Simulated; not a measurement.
# Vibrational spectrum of crystalline Ca

Ca (space group Im3̄m, No. 229), with a = 4.226 Å. The phonons were computed with LDA from force constants that density-functional perturbation theory gave on 4 × 4 × 4 wavevectors. The density of states beside it is slightly smoothed.

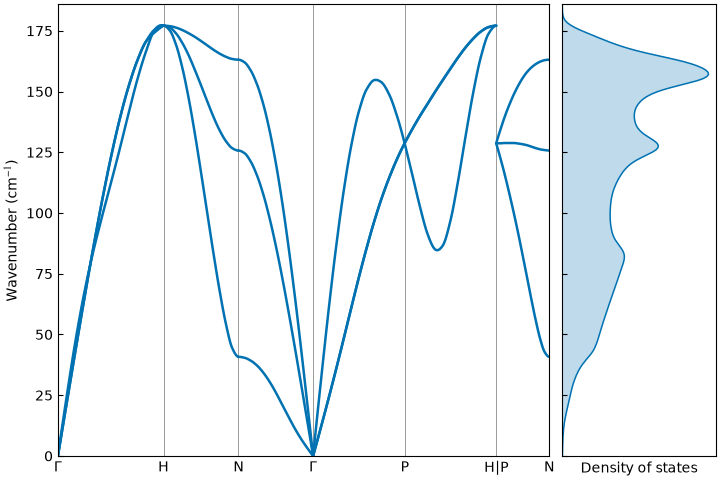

## Exercises

1. What do the slopes of the acoustic branches at Γ tell?
2. Which of the acoustic branches coincide along a line from Γ?
3. What is the highest frequency on the path, in cm⁻¹ and in meV?
4. How many atoms does the primitive cell hold, judging by the number of branches?

## Answers

1. The slopes of the acoustic branches next to Γ give speeds of sound towards H of 3.3 km/s for the two transverse waves and 3.7 km/s for the longitudinal one.
2. Along Γ–P, for example, the two lowest branches coincide: they are the transverse acoustic pair, which reaches 129 cm⁻¹ at P.
3. 177 cm⁻¹, which is 22.0 meV.
4. One: there are 3 branches, three for each atom.

This is not the usual form of Ca, which has the space group Fm3̄m.

The run (DFPT phonons and electron-phonon coupling, LDA, Ca, 1 atom, k-mesh 12×12×12, cutoff 979.6 eV, q-mesh 4×4×4) took 3 min on 4 threads of Intel Xeon Platinum 8488C (Sapphire Rapids), shared host.
